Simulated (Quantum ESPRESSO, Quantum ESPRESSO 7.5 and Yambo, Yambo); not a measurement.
# TePb (Fm-3m): G0W0 on several meshes in Yambo

How does the mesh move the gap of TePb (Fm-3m)?

Calculated with Quantum ESPRESSO 7.5 and Yambo 5.3.0; PBE and many-body steps on it, plane waves.

## Step 1: The structure

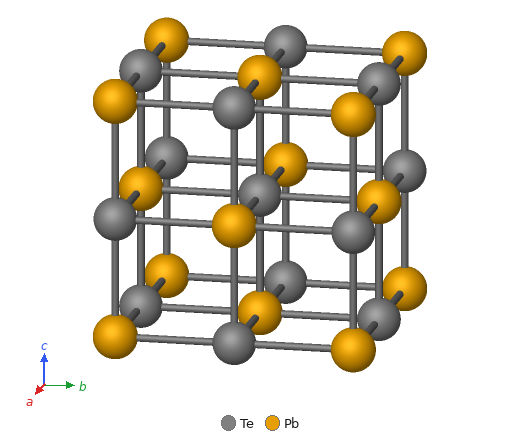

The starting structure, seen slightly off an axis (tellurium grey, lead orange). This picture shows the conventional cell, with its axes. Some periodic images of atoms are drawn too.

Coordinates:

```cif
data_structure
_symmetry_space_group_name_H-M 'P 1'
_symmetry_Int_Tables_number 1
_cell_length_a 4.5693
_cell_length_b 4.5693
_cell_length_c 4.5693
_cell_angle_alpha 60.000
_cell_angle_beta 60.000
_cell_angle_gamma 60.000
_cell_volume 67.46
loop_
_atom_site_label
_atom_site_type_symbol
_atom_site_fract_x
_atom_site_fract_y
_atom_site_fract_z
_atom_site_occupancy
Te1 Te 0.50000 0.50000 0.50000 1
Pb2 Pb 0.00000 0.00000 0.00000 1
```

The cell and positions come from the Crystallography Open Database and are kept as given unless a step says otherwise. Spin-orbit coupling is left out unless a step names it.

## Step 2: Empty states on the mesh, 2×2×2 mesh, 94 bands

This step: Quantum ESPRESSO 7.5; DFT, PBE, plane waves, norm-conserving pseudopotentials.

The sums over transitions need many empty states on a uniform mesh; this step solves for them.

pw.in

```
&control
  calculation = 'nscf'
  prefix = 'x'
  outdir = 'o'
  pseudo_dir = 'pseudo'
/
&system
  ibrav = 0
  nat = 2
  ntyp = 2
  ecutwfc = 88.0
  nbnd = 94
  force_symmorphic = .true.
/
&electrons
  conv_thr = 1e-9
  electron_maxstep = 80
  diago_full_acc = .true.
  diago_thr_init = 5e-6
/
ATOMIC_SPECIES
  Te 127.6 Te.upf
  Pb 207.2 Pb.upf
CELL_PARAMETERS angstrom
  -0.0000000000 3.2310000000 3.2310000000
  3.2310000000 0.0000000000 3.2310000000
  3.2310000000 3.2310000000 0.0000000000
ATOMIC_POSITIONS crystal
  Te 0.5000000000 0.5000000000 0.5000000000
  Pb 0.0000000000 0.0000000000 0.0000000000
K_POINTS automatic
  2 2 2 0 0 0
```

On the command line:

```sh
> OMP_NUM_THREADS=1 mpirun -n 4 pw.x -nk 4 -in pw.in > pw.out
```

What it wrote:

```text
Program PWSCF v.7.5 starts

     This program is part of the open-source Quantum ESPRESSO suite
     for quantum simulation of materials; please cite
         "P. Giannozzi et al., J. Phys.:Condens. Matter 21 395502 (2009);
         "P. Giannozzi et al., J. Phys.:Condens. Matter 29 465901 (2017);
         "P. Giannozzi et al., J. Chem. Phys. 152 154105 (2020);
     in publications or presentations arising from this work. More details at

     Atomic positions and unit cell read from directory:
     o/x.save/

     Message from routine setup:
[...]
k =-0.7071 0.0000 0.0000 (  6346 PWs)   bands (ev):

  -148.2927-129.0558 -98.3157 -98.3157 -98.3157 -70.7414 -70.7414 -70.7414
[...]
51.0116  52.2739  52.2739  52.6442  52.6640  52.6640  53.8225  55.1281
    55.1281  55.2673  55.4061  55.4088  55.6657  56.0299  56.0299  56.1085
    56.5975  60.0327  60.0327  61.1382  61.3287  61.4003

     highest occupied, lowest unoccupied level (ev):    10.5849   11.3227

     XML data file, pseudopotentials, collected wavefunctions

=------------------------------------------------------------------------------=
   JOB DONE.
=------------------------------------------------------------------------------=
```

Elapsed: 7.9 s, on 4 MPI ranks of Arm Neoverse V1, shared host; peak memory 0.39 GiB; 31 s of CPU time.

This step gave:

| Item | Value |
| --- | --- |
| gap | 0.7378 eV |
| k of the valence top | 0, 0, -0.5 |
| k of the conduction bottom | 0, 0, -0.5 |
| least direct gap | 0.7378 eV |
| k points computed | 3 |
| lowest point of the top converged band, above the valence top | 50.6654 eV |

On this mesh the gap is 0.738 eV.

The density comes from a self-consistent run that is not shown.

## Step 3: Conversion and set-up

This step: Yambo 5.3.0; conversion and set-up on PBE, plane waves, norm-conserving pseudopotentials.

The states are converted to the many-body program's format and the q mesh is built.

On the command line:

```sh
> (cd o/x.save; p2y > p2y.log; mv SAVE ../..); yambo > setup.log
```

What it wrote:

```text
 Yambo, version 5.3.0

 [02] CORE Variables Setup
 =========================

  [02.01] Unit cells
  ==================

  Cell kind             :  FCC
  Atoms in the cell     :  Te  Pb
  number of Te atoms    :  1
  number of Pb atoms    :  1

  List of atomic masses
  Mass of Te    :  127.6000
  Mass of Pb    :  207.2000

  List of atomic coordinates    : [cc]
  Te1       :  6.105705  6.105705  6.105705  order 1
  Pb1       :  0.000000  0.000000  0.000000  order 2

  Alat factors          :  6.105705  6.105705  6.105705 [a.u.]
  Direct lattice volume :  455.2369 [a.u.]
[...]
0.000000  0.000000  0.000000  0.000000  0.000000  0.000000  0.000000  0.000000

 [03] Transferred momenta grid and indexing
 ==========================================

 IBZ Q-points                                      :  3
 BZ  Q-points                                      :   8

 K/Q-points units:
 rlu = crystal or reduced units; cc = cartesian coordinates; iku = interal k-units

 Q [1]          [rlu]:  0.000000  0.000000  0.000000
 Q [2]          [rlu]: -0.25308E-17 -0.25308E-17 -0.50000
 Q [3]          [rlu]: -0.14476E-16 -0.50000     -0.50000

  [03.01] X indexes
  =================

   [03.01.01] Sigma indexes
   ========================

 [06] Game Over & Game summary
```

## Step 4: 2×2×2

Now the one-shot GW correction: screening in the RPA, then the self-energy of the levels asked for.

This step: G0W0 on PBE, plane waves, norm-conserving pseudopotentials.

gw13.in

```
HF_and_locXC
gw0
dyson
ppa
em1d
rim_cut
RandQpts= 1000000
RandGvec= 1 RL
EXXRLvcs= 88 Ry
VXCRLvcs= 352 Ry
Chimod= "HARTREE"
% BndsRnXp
 1 | 94 |
%
NGsBlkXp= 11 Ry
% LongDrXp
 1 | 1 | 1 |
%
% GbndRnge
 1 | 94 |
%
DysSolver= "n"
ExtendOut
PPAPntXp= 27.21138 eV
% QPkrange
 2 | 2 | 22 | 25 |
 1 | 1 | 22 | 25 |
%
```

On the command line:

```sh
> OMP_NUM_THREADS=1 mpirun -n 4 yambo -F gw13.in -J gw13 -C gw13 > gw13.log
```

What it wrote:

```text
 Yambo, version 5.3.0

 [02] CORE Variables Setup
 =========================

  [... cell, symmetries and grids as in the set-up ...]

  [02.05] Energies & Occupations
  ==============================

  [X] === General ===
  [X] Electronic Temperature                        :  0.000000  0.000000 [eV K]
  [X] Bosonic    Temperature                        :  0.000000  0.000000 [eV K]
  [X] Finite Temperature mode                       : no
  [X] El. density                                   :  0.68189E+24 [cm-3]
  [X] Fermi Level                                   :  10.58492 [eV]

  [X] === Gaps and Widths ===
  [X] Conduction Band Min                           :  0.737770 [eV]
  [X] Valence Band Max                              :  0.000000 [eV]
  [X] Filled Bands                                  :  23
  [X] Empty Bands                                   :   24   94
  [X] Direct Gap                                    :  0.737770 [eV]
  [X] Direct Gap localized at k                     :  2
  [X] Indirect Gap                                  :  0.737770 [eV]
  [X] Indirect Gap between kpts                     :  2  2
  [X] Last valence band width                       :  2.797112 [eV]
  [X] 1st conduction band width                     :  3.341498 [eV]

 [03] Transferred momenta grid and indexing
 ==========================================

 IBZ Q-points                                      :  3
 BZ  Q-points                                      :   8

 K/Q-points units:
 rlu = crystal or reduced units; cc = cartesian coordinates; iku = interal k-units

 Q [1]          [rlu]:  0.000000  0.000000  0.000000
 Q [2]          [rlu]: -0.25308E-17 -0.25308E-17 -0.50000
 Q [3]          [rlu]: -0.14476E-16 -0.50000     -0.50000

 [04] Coloumb potential Random Integration (RIM)
 ===============================================

  [04.01] RIM initialization
  ==========================

  * Diagonal components only detected *

  8 x (sBL volume)        :  0.544882 [a.u.]
  sBZ random points       :  1000000
  Points outside the sBZ  :   7996195
  RL volume               :  0.544882 [a.u.]
  Integrated volume       :  0.545141 [a.u.]

  [04.02] RIM integrals
  =====================

  Gamma point sphere radius             :  0.148156 [a.u.]
  Points outside the sphere             :   799659
  [Int_sBZ(q=0) 1/q^2]*(Vol_sBZ)^(-1/3) =:  7.764404
                                 should be <:  7.795600

  Summary of Coulomb integrals for non-metallic bands |Q|[au] RIM/Bare

  Q [1] 0.100000E-4 0.995998 * Q [2] 0.445599 1.063913
  Q [3] 0.514534 1.063520

 [05] Dipoles
 ============

  [05.01] Setup: observables and procedures
  =========================================

  [WARNING] [x,Vnl] slows the Dipoles computation. To neglect it rename the ns.kb_pp file

 [06] Dynamic Dielectric Matrix (PPA)
 ====================================

 [WR./gw13//ndb.pp]--------------------------------------------------------------
  Brillouin Zone Q/K grids (IBZ/BZ)                :   3   8   3   8
  RL vectors                                       :   7391 [WF]
  Coulomb cutoff potential                         : none
  Electronic Temperature                           :  0.000000 [K]
  Bosonic    Temperature                           :  0.000000 [K]
  PPA    diel. fun.  energies                      : Perdew, Burke & Ernzerhof(X)+Perdew, Burke & Ernzerhof(C)
  wavefunctions                                    : Perdew, Burke & Ernzerhof(X)+Perdew, Burke & Ernzerhof(C)
  Global Gauge                                     : length
  X matrix size                                    :  307
  X band range                                     :    1   94
  X e/h energy range                               : -1.000000 -1.000000 [eV]
  X Time ordering                                  : R
  X Hxc Kernel                                     : HARTREE
  X Drude frequency                                :  0.000000  0.000000
  X poles                                          :  100.0000 [o/o]
  RL vectors in the sum                            :   7391
  [r,Vnl] included                                 : yes
  Field direction                                  :  0.577350E-5  0.577350E-5  0.577350E-5
  BZ energy Double Grid                            : no
  BZ energy DbGd points                            : 0
  BZ Q point size factor                           : -1.000000
  X Optical Averaged directions                    : none

 [07] Local Exchange-Correlation + Non-Local Fock
 ================================================

 [VXC] Plane waves :   50701
 [EXS] Plane waves :   6423

 QP @ state[ 1 ] K range:  1  2
 QP @ state[ 1 ] b range:  22  25

 [xc] Functional : Perdew, Burke & Ernzerhof(X)+Perdew, Burke & Ernzerhof(C)
 [xc] LIBXC used to calculate xc functional
  PP Number of Atomic Species                      :  2
  NLCC RL compoments                               :   50701
  PP Number of Atomic Species                      :  2
  NLCC RL compoments                               :   50701

 [xc] E_xc :  -36.41737 [Ha]
      E_xc :  -72.83473 [Ry]

  Local XC kind (lXC) : Perdew, Burke & Ernzerhof(X)+Perdew, Burke & Ernzerhof(C)
  Non-Local XC kind (nlXC) : Hartree-Fock

  Corrections @ K [1] :  [eV]
 <22|nlXC|22> = -14.61203 -0.95197E-19 <22|lXC|22> = -12.40771  0.94408E-16
 <23|nlXC|23> = -14.61203  0.11835E-16 <23|lXC|23> = -12.40771 -0.37763E-15
 <24|nlXC|24> = -6.725651 -0.13181E-18 <24|lXC|24> = -11.47907  0.18882E-15
 <25|nlXC|25> = -6.725650  0.37181E-17 <25|lXC|25> = -11.47906  0.18882E-15

  Corrections @ K [2] :  [eV]
 <22|nlXC|22> = -15.07728  0.65416E-17 <22|lXC|22> = -12.82332 -0.47204E-16
 <23|nlXC|23> = -14.45061 -0.56224E-17 <23|lXC|23> = -13.06873 -0.61956E-16
 <24|nlXC|24> = -6.158351  0.79194E-17 <24|lXC|24> = -10.15298 -0.94408E-16
 <25|nlXC|25> = -6.532593  0.27362E-17 <25|lXC|25> = -10.48487  0.28323E-15

 [08] Dyson equation: Newton solver
 ==================================

  [08.01] G0W0 (W PPA)
  ====================

  [  GW  ] Bands range     :    1   94
  [GW/PPA] G damping       :  0.100000 [eV]

  QP @ state[ 1 ] K range:  1  2
  QP @ state[ 1 ] b range:  22  25

   Sc/G bands                                       :    1   94
   Sc/G damping                                     :  0.100000 ev
   Sc bands terminator                              : no
   Sx RL components                                 :   6423

   QP @ state[ 1 ] K range                          :  1  2
   QP @ state[ 1 ] b range                          :  22  25
   GF energies kind                                 : Perdew, Burke & Ernzerhof(X)+Perdew, Burke & Ernzerhof(C)
   GF WF`s kind                                     : Perdew, Burke & Ernzerhof(X)+Perdew, Burke & Ernzerhof(C)
   Xs energies kind                                 : Perdew, Burke & Ernzerhof(X)+Perdew, Burke & Ernzerhof(C)
   Xs WF`s kind                                     : Perdew, Burke & Ernzerhof(X)+Perdew, Burke & Ernzerhof(C)

 [11] Game Over & Game summary
```

Numbers from this step:

```yaml
g0w0_gap_on_the_points_computed: 1.005 eV
starting_gap_on_the_mesh: 0.7378 eV
k_of_the_valence_top: 0, 0, -0.5
k_of_the_conduction_bottom: 0, 0, -0.5
least_direct_g0w0_gap_on_the_computed_points: 1.005 eV
z_at_the_valence_top: 0.8205
z_at_the_conduction_bottom: 0.8288
```

The gap on the mesh goes from 0.74 eV to 1.01 eV, a correction of +0.27 eV.

## Step 5: Empty states on the mesh, 6×6×6 mesh, 94 bands

This step: Quantum ESPRESSO 7.5; DFT, PBE, plane waves, norm-conserving pseudopotentials.

Edit pw.in of step 2 so:

```diff
@@ -31,2 +31,2 @@
 K_POINTS automatic
-  2 2 2 0 0 0
+  6 6 6 0 0 0
```

On the command line:

```sh
> OMP_NUM_THREADS=1 mpirun -n 4 pw.x -nk 4 -in pw.in > pw.out
```

What it wrote:

```text
[banner, memory and clock lines left out]
Program PWSCF v.7.5 starts

     Atomic positions and unit cell read from directory:
     o/x.save/

     Message from routine setup:
     using ibrav=0 with symmetry is DISCOURAGED, use correct ibrav instead

     G-vector sticks info

     bravais-lattice index     =            0
     lattice parameter (alat)  =       8.6348  a.u.
     unit-cell volume          =     455.2369 (a.u.)^3
     number of atoms/cell      =            2
     number of atomic types    =            2
     number of electrons       =        46.00
[...]
58.7142  58.7142  60.7948  60.7948  63.0465  63.1919

          k = 0.2357 0.2357-0.2357 (  6345 PWs)   bands (ev):

  -148.2927-129.0558 -98.3157 -98.3157 -98.3157 -70.7414 -70.7414 -70.7414
[...]
49.0999  50.7206  50.8755  51.5007  51.5007  53.5345  53.5345  54.0786
    54.2301  54.2301  55.8178  55.8178  56.0693  56.9738  57.0492  57.4700
    57.4700  59.0236  59.0236  59.4643  61.5615  62.1901

          k =-0.3536-0.3536 0.3536 (  6322 PWs)   bands (ev):

     [... further k-points ...]

     highest occupied, lowest unoccupied level (ev):    10.5849   11.3227

     XML data file, pseudopotentials, collected wavefunctions
```

Wall time 30 s (4 MPI ranks); peak memory 0.44 GiB; 2 min of CPU time.

This step gave:

| Property | Result |
| --- | --- |
| gap | 0.7378 eV |
| k of the valence top | 0, 0, -0.5 |
| k of the conduction bottom | 0, 0, -0.5 |
| least direct gap | 0.7378 eV |
| k points computed | 16 |
| lowest point of the top converged band, above the valence top | 50.3306 eV |

On this mesh the gap is 0.738 eV.

(Continued in part 2 of 2.)

[Paths, hosts, dates, memory and timing lines, banners, echoed tables and standing remarks are left out of the program output.]

[Logs are printed without paths, hosts, clocks, repeated set-up lines and the standing remarks that a program may print on its own settings, such as how far it seeks lower states.]

[Runs of the session that timed out or met a known fault of the program may be left out.]

[Hosts, paths, dates, database ids (printed as entryN), source tags and the programs' standing remarks are cut or masked in the printed files.]
